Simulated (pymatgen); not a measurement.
# Diffraction lines of LuAlO₃

LuAlO₃ (space group Pnma, No. 62); a = 5.362 Å, b = 7.360 Å and c = 5.120 Å (computed by DFT). The neutron powder pattern was calculated from the crystal structure from 0° to 75° for neutrons of 1.909 Å (kinematic theory, the nuclei alone scatter, B factors of 0.7 to 1.7 Å²). Lines under 0.5 % of the strongest are left out.

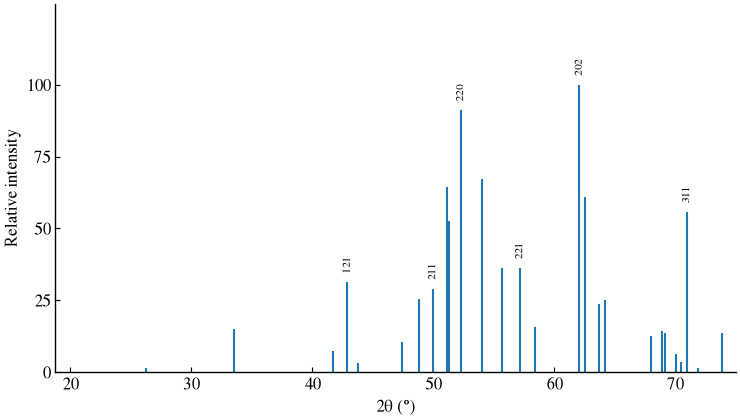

The strongest line is (202) at 2θ = 62.07°, which by Bragg's law belongs to a spacing of 1.851 Å. The next strongest, (220) at 52.27°, reaches 91 % of it. Towards low angles the pattern ends with (011) at 26.25°, from planes 4.203 Å apart.

The nine strongest lines:

```
2θ (°)  d (Å)  hkl  planes  relative intensity
 51.11  2.213  031       4                  64
 51.32  2.204  112       8                  53
 52.27  2.167  220       4                  91
 54.02  2.102  022       4                  67
 55.64  2.045  131       8                  36
 57.15  1.996  221       8                  36
 62.07  1.851  202       4                 100
 62.49  1.840  040       2                  61
 70.95  1.645  311       8                  56
```

Cost of the run (pymatgen, neutron powder pattern, LuAlO3): 3.3 s of wall time on 1 thread of Arm Neoverse N1, shared host.
